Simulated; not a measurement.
# WH₃+ (triplet): correlated methods under varied settings

Aim: run WH₃+ (triplet) at one geometry under a spread of methods and options, and see what each costs and gives.

Program: an electronic-structure code, Gaussian basis. Level of theory: the settings change from run to run. These are calculated values, not measurements.

29 further runs of the same task are left out: 3 for a known fault of the program, 12 that didn't finish, 14 set aside as unsound or not needed.

## (1) What is computed

The geometry is a PBE0/def2-TZVP stationary point (not a proven minimum) of the parent state, kept for this charge and spin. No spin-orbit coupling is included. Elements past krypton take def2 core potentials.

4 atoms, charge 1, spin multiplicity 3.

Atoms are counted from 1 here; the program's logs count them from 0.

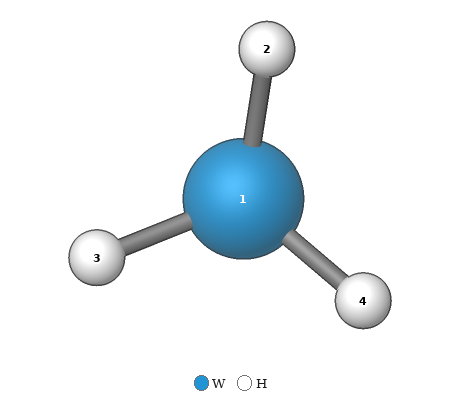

The geometry (tungsten blue, hydrogen white); atoms are numbered from 1 in the order of the file.

## (2) CCSD on UHF/def2-SVP

in.yaml

```yaml
crystal:
  periodic: [false, false, false]
  atoms:
    - {symbol: W, position_ang: [0.000018, 0.000018, -0.007849]}
    - {symbol: H, position_ang: [1.638941, 0.014192, 0.481052]}
    - {symbol: H, position_ang: [-0.834382, 1.411605, 0.478453]}
    - {symbol: H, position_ang: [-0.807904, -1.429056, 0.472050]}
basis:
  gaussian: {orbitals: def2-SVP, fitting: {mean_field: def2-universal-jkfit}}
total_charge: 1
magnetization: {spin_polarized: true, initial_magnetization: 2}
hamiltonian: {pseudopotentials: {relativity: scalar}}
correlation: {method: ccsd, electrons: outside_noble_gas}
```

Launch:

```console
$ dft run in.yaml --threads 1 --pin off --events-out ev --progress --plain --max-ram 2393MiB
```

What it wrote:

```text
Functional definition: HF
  name "HF"
  cite "Fock, Z. Phys. 61, 126 (1930) doi:10.1007/BF01340294"
  parent pbe
  exchange = exact_x
  correlation = 0
281 factors; integrals over basis functions are off by at most 3.1e-1 eV
mean field evaluation 1: about -1841.9548 eV, gradient 1.1e1 eV
mean field evaluation 2: about -1842.7526 eV, gradient 3.2e0 eV
mean field evaluation 4: about -1842.9740 eV, gradient 1.1e0 eV
mean field evaluation 8: about -1843.0695 eV, gradient 2.4e-2 eV
mean field evaluation 16: about -1843.0295 eV, gradient 6.6e-1 eV
mean field evaluation 32: about -1843.0504 eV, gradient 2.8e-6 eV
mean field evaluation 64: about -1843.0563 eV, gradient 1.7e0 eV
mean field evaluation 96: about -1843.0654 eV, gradient 5.4e-3 eV
mean field evaluation 128: about -1843.0504 eV, gradient 7.6e-3 eV
mean field evaluation 160: about -1843.0672 eV, gradient 1.6e-1 eV
mean field evaluation 192: about -1840.4204 eV, gradient 1.7e0 eV
mean field evaluation 224: about -1840.2502 eV, gradient 4.8e-1 eV
mean field evaluation 256: about -1839.7803 eV, gradient 2.1e-2 eV
mean field evaluation 288: about -1839.1636 eV, gradient 5.3e0 eV
mean field evaluation 320: about -1843.0485 eV, gradient 2.9e-1 eV
mean field evaluation 352: about -1840.7268 eV, gradient 1.4e0 eV
mean field evaluation 384: about -1840.9352 eV, gradient 1.3e-3 eV
mean field evaluation 416: about -1840.2437 eV, gradient 4.5e-1 eV
mean field evaluation 448: about -1839.7876 eV, gradient 2.6e0 eV
mean field evaluation 480: about -1839.7550 eV, gradient 4.5e-1 eV
mean field evaluation 512: about -1839.7208 eV, gradient 3.5e-1 eV
mean field evaluation 544: about -1839.5655 eV, gradient 6.3e-1 eV
mean field evaluation 576: about -1839.8705 eV, gradient 1.5e0 eV
mean field evaluation 608: about -1843.0589 eV, gradient 3.5e-2 eV
mean field -1843.06949207 eV, -67.7315545562 hartree, gradient 1.9e-6 eV, S^2 2.113149; 23 other end points of the search recorded, 0 dependent functions left out
determinant -1843.06949207 eV, -67.7315545562 hartree, with singles and doubles -1847.24692280 eV, -67.8850723041 hartree
determinant -1843.05044180 eV, -67.7308544718 hartree, with singles and doubles -1847.25685353 eV, -67.8854372516 hartree
determinant -1840.93521391 eV, -67.6531212807 hartree, with singles and doubles -1844.43050850 eV, -67.7815709876 hartree
determinant -1840.82425987 eV, -67.6490437946 hartree, with singles and doubles -1844.48030806 eV, -67.7834010874 hartree
determinant -1840.28196545 eV, -67.6291148425 hartree, with singles and doubles -1844.30038333 eV, -67.7767889757 hartree
determinant -1840.27785535 eV, -67.6289637988 hartree, with singles and doubles -1844.29583289 eV, -67.7766217501 hartree
determinant -1840.22442034 eV, -67.6270000985 hartree, with singles and doubles -1844.02727236 eV, -67.7667523326 hartree
determinant -1840.21205524 eV, -67.6265456895 hartree, with singles and doubles -1843.90802541 eV, -67.7623700881 hartree
determinant -1839.97431766 eV, -67.6178089947 hartree, with singles and doubles -1843.99553337 eV, -67.7655859464 hartree
determinant -1839.87483648 eV, -67.6141531287 hartree, with singles and doubles -1844.09338428 eV, -67.7691819008 hartree
determinant -1839.86928623 eV, -67.6139491609 hartree, with singles and doubles -1844.07629205 eV, -67.7685537731 hartree
determinant -1839.78027965 eV, -67.6106782293 hartree, with singles and doubles -1843.89157498 eV, -67.7617655461 hartree
determinant -1839.68868388 eV, -67.6073121469 hartree, with singles and doubles -1843.83030491 eV, -67.7595139122 hartree
determinant -1839.58463226 eV, -67.6034883201 hartree, with singles and doubles -1843.84596633 eV, -67.7600894590 hartree
determinant -1839.58007551 eV, -67.6033208628 hartree, with singles and doubles -1843.74125381 eV, -67.7562413449 hartree
determinant -1839.57852413 eV, -67.6032638506 hartree, with singles and doubles -1843.74094195 eV, -67.7562298843 hartree
determinant -1843.06949207 eV, -67.7315545562 hartree, with singles and doubles -1847.24987435 eV, -67.8851807713 hartree
determinant -1843.05044180 eV, -67.7308544718 hartree, with singles and doubles -1847.25954568 eV, -67.8855361861 hartree
4 core orbitals not correlated: weight in the atoms' cores, before any rotation towards them, 0.999 or more for the frozen orbitals, at most 0.000 for the correlated occupied ones
reference -1843.06949207 eV, -67.7315545562 hartree; 5, 3 occupied and 38, 40 virtual orbitals, 281 factors
second order -3.33325069 eV of doubles, -0.00000000 eV of singles
cycle   1  -4.18038271 eV  change   -4.3e-7 eV  update   2.1e-6
Total energy: -1847.24987478 eV, -67.8851807873 hartree
Relativity: scalar
```

It took 27 s on 1 thread of Intel Xeon at 2.50GHz, shared host.

From the report: ⟨S²⟩ of the determinant 2.113 (pure triplet: 2.00); correlation -4.1804 eV; T1 0.042; largest double amplitude 0.04.

## (3) CCSD(T) on ROHF/def2-SVP

in.yaml

```yaml
crystal:
  periodic: [false, false, false]
  atoms:
    - {symbol: W, position_ang: [0.000018, 0.000018, -0.007849]}
    - {symbol: H, position_ang: [1.638941, 0.014192, 0.481052]}
    - {symbol: H, position_ang: [-0.834382, 1.411605, 0.478453]}
    - {symbol: H, position_ang: [-0.807904, -1.429056, 0.472050]}
basis:
  gaussian: {orbitals: def2-SVP}
total_charge: 1
magnetization: {spin_polarized: false, initial_magnetization: 2}
correlation: {method: ccsd_t, electrons: valence}
output: {forces: true}
```

Same command.

What it wrote:

```text
Functional definition: HF
  name "HF"
  cite "Fock, Z. Phys. 61, 126 (1930) doi:10.1007/BF01340294"
  parent pbe
  exchange = exact_x
  correlation = 0
479 factors; integrals over basis functions are off by at most 1.0e-3 eV
mean field evaluation 1: about -1841.9574 eV, gradient 1.2e1 eV
mean field evaluation 2: about -1841.9592 eV, gradient 1.2e1 eV
mean field evaluation 4: about -1842.8141 eV, gradient 1.6e0 eV
mean field evaluation 8: about -1842.8430 eV, gradient 1.8e-3 eV
mean field evaluation 16: about -1841.9577 eV, gradient 1.2e1 eV
mean field evaluation 32: about -1841.6543 eV, gradient 1.1e1 eV
mean field evaluation 64: about -1840.8536 eV, gradient 3.1e0 eV
mean field evaluation 96: about -1842.8430 eV, gradient 1.5e-4 eV
mean field evaluation 128: about -1842.8422 eV, gradient 2.8e-1 eV
mean field evaluation 160: about -1842.8495 eV, gradient 1.5e-2 eV
mean field evaluation 192: about -1842.8464 eV, gradient 1.3e-4 eV
mean field evaluation 224: about -1842.8305 eV, gradient 2.8e-3 eV
mean field evaluation 256: about -1840.0399 eV, gradient 1.5e0 eV
mean field evaluation 288: about -1839.5933 eV, gradient 2.9e-2 eV
mean field evaluation 320: about -1842.8343 eV, gradient 2.5e-1 eV
mean field evaluation 352: about -1840.5625 eV, gradient 2.7e0 eV
mean field evaluation 384: about -1840.1304 eV, gradient 8.5e-2 eV
mean field evaluation 416: about -1840.3292 eV, gradient 5.7e0 eV
mean field evaluation 448: about -1842.8490 eV, gradient 2.3e-1 eV
mean field evaluation 480: about -1842.8430 eV, gradient 3.0e-4 eV
mean field evaluation 512: about -1839.5904 eV, gradient 4.4e-1 eV
mean field evaluation 544: about -1839.4489 eV, gradient 8.3e0 eV
mean field evaluation 576: about -1839.4514 eV, gradient 1.4e-1 eV
mean field evaluation 608: about -1839.5546 eV, gradient 2.2e-4 eV
mean field -1842.84963754 eV, -67.7234750512 hartree, gradient 1.4e-7 eV, S^2 2.000000; 19 other end points of the search recorded, 0 dependent functions left out
mean field evaluation 640: about -1843.0574 eV, gradient 8.9e-2 eV
mean field evaluation 672: about -1843.0687 eV, gradient 2.2e-2 eV
mean field evaluation 704: about -1843.0683 eV, gradient 2.1e-2 eV
determinant -1842.84963754 eV, -67.7234750512 hartree, with singles and doubles -1850.54790723 eV, -68.0063812442 hartree
determinant -1842.84635730 eV, -67.7233545046 hartree, with singles and doubles -1850.56906123 eV, -68.0071586393 hartree
determinant -1842.84298202 eV, -67.7232304653 hartree, with singles and doubles -1850.47887700 eV, -68.0038444301 hartree
determinant -1842.84199721 eV, -67.7231942741 hartree, with singles and doubles -1850.48898827 eV, -68.0042160123 hartree
determinant -1842.83046757 eV, -67.7227705679 hartree, with singles and doubles -1850.54091438 eV, -68.0061242616 hartree
determinant -1840.13492200 eV, -67.6237110954 hartree, with singles and doubles -1847.62246634 eV, -67.8988732745 hartree
determinant -1840.13048872 eV, -67.6235481754 hartree, with singles and doubles -1847.62044036 eV, -67.8987988211 hartree
determinant -1839.59334893 eV, -67.6038086521 hartree, with singles and doubles -1847.16393156 eV, -67.8820224323 hartree
determinant -1839.55458856 eV, -67.6023842347 hartree, with singles and doubles -1847.10935146 eV, -67.8800166506 hartree
determinant -1839.45012223 eV, -67.5985451681 hartree, with singles and doubles -1847.02244178 eV, -67.8768227785 hartree
determinant -1842.84963754 eV, -67.7234750512 hartree, with singles and doubles -1850.56899345 eV, -68.0071561485 hartree
determinant -1842.84635730 eV, -67.7233545046 hartree, with singles and doubles -1850.57071131 eV, -68.0072192788 hartree
determinant -1842.84298202 eV, -67.7232304653 hartree, with singles and doubles -1850.48050669 eV, -68.0039043201 hartree
determinant -1842.84199721 eV, -67.7231942741 hartree, with singles and doubles -1850.47984855 eV, -68.0038801338 hartree
determinant -1842.83046757 eV, -67.7227705679 hartree, with singles and doubles -1850.56900512 eV, -68.0071565776 hartree
reference -1842.84635730 eV, -67.7233545046 hartree; 9, 7 occupied and 38, 40 virtual orbitals, 479 factors
second order -7.01740678 eV of doubles, -0.08204994 eV of singles
cycle   1  -7.72435561 eV  change   -1.6e-6 eV  update   4.9e-6
cycle   2  -7.72435866 eV  change   -3.1e-6 eV  update   3.8e-6
cycle   3  -7.72435833 eV  change    3.3e-7 eV  update   1.7e-6
perturbative correction -0.23812513 eV, -0.0087509370 hartree
the calculation of the forces begins
Total energy: -1850.80884076 eV, -68.0159703746 hartree
Atom 0 at     0.000018     0.000018    -0.007849 Å, force    -0.014381    -0.000442     0.136703 eV/Å
Atom 1 at     1.638941     0.014192     0.481052 Å, force    -0.567693    -0.005192    -0.044144 eV/Å
Atom 2 at    -0.834382     1.411605     0.478453 Å, force     0.294745    -0.395001    -0.047176 eV/Å
Atom 3 at    -0.807904    -1.429056     0.472050 Å, force     0.287329     0.400635    -0.045382 eV/Å
Dipole moment:     0.002830     0.000680    -0.290164 e Å
```

Wall time 67 s (1 thread of Intel Xeon at 2.50GHz, shared host).

From the report: correlation -7.9625 eV; T1 0.028; largest double amplitude 0.05.

## (4) BCCD on UHF/def2-TZVP

Changes to in.yaml since step 3:

```diff
@@ -8,6 +8,7 @@
 basis:
-  gaussian: {orbitals: def2-SVP}
+  gaussian: {orbitals: def2-TZVP}
 total_charge: 1
-magnetization: {spin_polarized: false, initial_magnetization: 2}
-correlation: {method: ccsd_t, electrons: valence}
+magnetization: {spin_polarized: true, initial_magnetization: 2}
+hamiltonian: {pseudopotentials: {relativity: scalar}}
+correlation: {method: bccd, electrons: outside_noble_gas, diis_vectors: 12}
 output: {forces: true}
```

The command is unchanged.

What it wrote:

```text
Functional definition: HF
  name "HF"
  cite "Fock, Z. Phys. 61, 126 (1930) doi:10.1007/BF01340294"
  parent pbe
  exchange = exact_x
  correlation = 0
525 factors; integrals over basis functions are off by at most 9.5e-4 eV
mean field evaluation 1: about -1842.3716 eV, gradient 1.2e1 eV
mean field evaluation 2: about -1842.3726 eV, gradient 1.2e1 eV
mean field evaluation 4: about -1843.4511 eV, gradient 1.9e0 eV
mean field evaluation 8: about -1843.6079 eV, gradient 3.7e-1 eV
mean field evaluation 16: about -1843.6176 eV, gradient 1.3e-5 eV
mean field evaluation 32: about -1843.6176 eV, gradient 1.5e-2 eV
mean field evaluation 64: about -1843.6176 eV, gradient 8.2e-2 eV
mean field evaluation 96: about -1843.5224 eV, gradient 4.4e0 eV
mean field evaluation 128: about -1843.6127 eV, gradient 6.6e-1 eV
mean field evaluation 160: about -1843.5728 eV, gradient 1.0e0 eV
mean field evaluation 192: about -1843.5987 eV, gradient 9.0e-2 eV
mean field evaluation 224: about -1843.6135 eV, gradient 1.7e-1 eV
mean field evaluation 256: about -1843.5957 eV, gradient 6.8e-4 eV
mean field evaluation 288: about -1841.0386 eV, gradient 9.9e-4 eV
mean field evaluation 320: about -1841.0440 eV, gradient 1.3e-3 eV
mean field evaluation 352: about -1840.4788 eV, gradient 6.6e-1 eV
mean field evaluation 384: about -1840.3574 eV, gradient 2.3e-2 eV
mean field evaluation 416: about -1840.1608 eV, gradient 6.3e0 eV
mean field evaluation 448: about -1843.5830 eV, gradient 4.5e-1 eV
mean field evaluation 480: about -1843.6114 eV, gradient 1.7e-1 eV
mean field evaluation 512: about -1843.5957 eV, gradient 3.9e-3 eV
mean field evaluation 544: about -1841.0440 eV, gradient 6.7e-4 eV
mean field evaluation 576: about -1841.2393 eV, gradient 7.5e-1 eV
mean field evaluation 608: about -1841.3834 eV, gradient 5.8e-2 eV
mean field evaluation 640: about -1840.4683 eV, gradient 1.8e-4 eV
mean field evaluation 672: about -1840.3248 eV, gradient 8.9e-1 eV
mean field evaluation 704: about -1840.3593 eV, gradient 7.7e-1 eV
mean field evaluation 736: about -1840.3173 eV, gradient 8.3e-2 eV
mean field evaluation 768: about -1840.5468 eV, gradient 1.2e0 eV
mean field evaluation 800: about -1840.0965 eV, gradient 1.1e0 eV
mean field evaluation 832: about -1840.4649 eV, gradient 6.3e-2 eV
mean field evaluation 864: about -1843.5957 eV, gradient 7.1e-6 eV
mean field -1843.61761732 eV, -67.7516977876 hartree, gradient 4.9e-6 eV, S^2 2.089128; 21 other end points of the search recorded, 0 dependent functions left out
determinant -1843.61761732 eV, -67.7516977876 hartree, with singles and doubles -1847.96831635 eV, -67.9115830279 hartree
determinant -1843.59571053 eV, -67.7508927280 hartree, with singles and doubles -1847.97526458 eV, -67.9118383705 hartree
determinant -1841.38332170 eV, -67.6695889381 hartree, with singles and doubles -1845.06886721 eV, -67.8050302375 hartree
determinant -1841.25068157 eV, -67.6647145032 hartree, with singles and doubles -1845.13051603 eV, -67.8072957898 hartree
determinant -1841.04397102 eV, -67.6571180306 hartree, with singles and doubles -1845.25429548 eV, -67.8118446007 hartree
determinant -1841.03857824 eV, -67.6569198496 hartree, with singles and doubles -1845.25142561 eV, -67.8117391348 hartree
determinant -1840.69668661 eV, -67.6443555641 hartree, with singles and doubles -1844.58713430 eV, -67.7873268796 hartree
determinant -1840.55646648 eV, -67.6392025693 hartree, with singles and doubles -1844.86864660 eV, -67.7976722657 hartree
determinant -1840.46825254 eV, -67.6359607665 hartree, with singles and doubles -1844.80349398 eV, -67.7952779509 hartree
determinant -1840.46502045 eV, -67.6358419896 hartree, with singles and doubles -1844.65092607 eV, -67.7896711836 hartree
determinant -1840.36327672 eV, -67.6321029764 hartree, with singles and doubles -1844.72017474 eV, -67.7922160255 hartree
determinant -1840.35738936 eV, -67.6318866201 hartree, with singles and doubles -1844.71610344 eV, -67.7920664080 hartree
determinant -1840.32541110 eV, -67.6307114404 hartree, with singles and doubles -1844.78579736 eV, -67.7946276122 hartree
determinant -1840.32322882 eV, -67.6306312433 hartree, with singles and doubles -1844.76313310 eV, -67.7937947162 hartree
determinant -1843.61761732 eV, -67.7516977876 hartree, with singles and doubles -1847.94600085 eV, -67.9107629485 hartree
determinant -1843.59571053 eV, -67.7508927280 hartree, with singles and doubles -1847.95141281 eV, -67.9109618344 hartree
4 core orbitals not correlated: weight in the atoms' cores, before any rotation towards them, 0.999 or more for the frozen orbitals, at most 0.000 for the correlated occupied ones
reference -1843.61761732 eV, -67.7516977876 hartree; 5, 3 occupied and 49, 51 virtual orbitals, 525 factors
second order -3.52880331 eV of doubles, -0.00000000 eV of singles
cycle   1  -4.31844456 eV  change    9.9e-3 eV  update   1.5e-2
cycle   2  -4.31468972 eV  change    3.8e-3 eV  update   4.2e-3
cycle   3  -4.31480001 eV  change   -1.1e-4 eV  update   2.8e-3
cycle   4  -4.31411382 eV  change    6.9e-4 eV  update   1.3e-3
cycle   5  -4.31479192 eV  change   -6.8e-4 eV  update   5.1e-4
cycle   6  -4.31481435 eV  change   -2.2e-5 eV  update   2.0e-4
cycle   7  -4.31489529 eV  change   -8.1e-5 eV  update   9.0e-5
cycle   8  -4.31492506 eV  change   -3.0e-5 eV  update   4.3e-5
cycle   9  -4.31494270 eV  change   -1.8e-5 eV  update   2.0e-5
cycle  10  -4.31495351 eV  change   -1.1e-5 eV  update   8.4e-6
cycle  11  -4.31495488 eV  change   -1.4e-6 eV  update   3.8e-6
cycle  12  -4.31495413 eV  change    7.5e-7 eV  update   2.5e-6
cycle  13  -4.31495394 eV  change    2.0e-7 eV  update   2.2e-6
cycle  14  -4.31495389 eV  change    4.0e-8 eV  update   2.1e-6
cycle  15  -4.31495363 eV  change    2.6e-7 eV  update   1.9e-6
cycle  16  -4.31495391 eV  change   -2.8e-7 eV  update   1.8e-6
cycle  17  -4.31495403 eV  change   -1.2e-7 eV  update   1.4e-6
cycle  18  -4.31495369 eV  change    3.4e-7 eV  update   8.4e-7
cycle  19  -4.31495369 eV  change   3.5e-10 eV  update   4.2e-7
cycle  20  -4.31495382 eV  change   -1.3e-7 eV  update   2.1e-7
cycle  21  -4.31495396 eV  change   -1.4e-7 eV  update   1.1e-7
cycle  22  -4.31495387 eV  change    8.7e-8 eV  update   5.9e-8
cycle  23  -4.31495387 eV  change   -1.8e-9 eV  update   3.4e-8
cycle  24  -4.31495389 eV  change   -1.5e-8 eV  update   2.3e-8
cycle  25  -4.31495388 eV  change    2.9e-9 eV  update   1.9e-8
cycle  26  -4.31495387 eV  change    1.1e-8 eV  update   1.4e-8
cycle  27  -4.31495388 eV  change   -4.4e-9 eV  update   1.3e-8
cycle  28  -4.31495388 eV  change   -4.8e-9 eV  update   1.2e-8
the calculation of the forces begins
the multipliers restart with 30 DIIS vectors
Total energy: -1847.93257120 eV, -67.9102694180 hartree
Relativity: scalar
Atom 0 at     0.000018     0.000018    -0.007849 Å, force    -0.000108    -0.000109     0.047743 eV/Å
Atom 1 at     1.638941     0.014192     0.481052 Å, force    -0.387326    -0.003572    -0.016829 eV/Å
Atom 2 at    -0.834382     1.411605     0.478453 Å, force     0.196844    -0.333623    -0.016213 eV/Å
Atom 3 at    -0.807904    -1.429056     0.472050 Å, force     0.190590     0.337304    -0.014701 eV/Å
Dipole moment:     0.000823     0.000802    -0.352179 e Å
```

Wall time 2.2 min (1 thread of Intel Xeon at 2.50GHz, shared host); peak memory 0.37 GiB.

From the report: ⟨S²⟩ of the determinant 2.089 (pure triplet: 2.00); correlation -4.3150 eV; largest double amplitude 0.04.

## (5) All runs side by side

| level | correlated | functions | energy (eV) | time |
| --- | --- | --- | --- | --- |
| CCSD on UHF/def2-SVP (relativity set) | outside noble gas | 47 | -1847.2499 | 27 s |
| CCSD(T) on ROHF/def2-SVP | valence | 47 | -1850.8088 | 67 s |
| BCCD on UHF/def2-TZVP (relativity set) | outside noble gas | 58 | -1847.9326 | 2.2 min |

## (6) What came out

| quantity | value |
| --- | --- |
| runs | 3 |
| quickest | CCSD on UHF/def2-SVP (relativity set), 27 s |
| slowest | BCCD on UHF/def2-TZVP (relativity set), 2.2 min |

What this shows: Total energies in different bases, with other cores or another treatment of relativity can't be set against each other. BCCD on UHF/def2-TZVP (relativity set) took 5 times as long as CCSD on UHF/def2-SVP (relativity set); the jobs differ in more than the method.
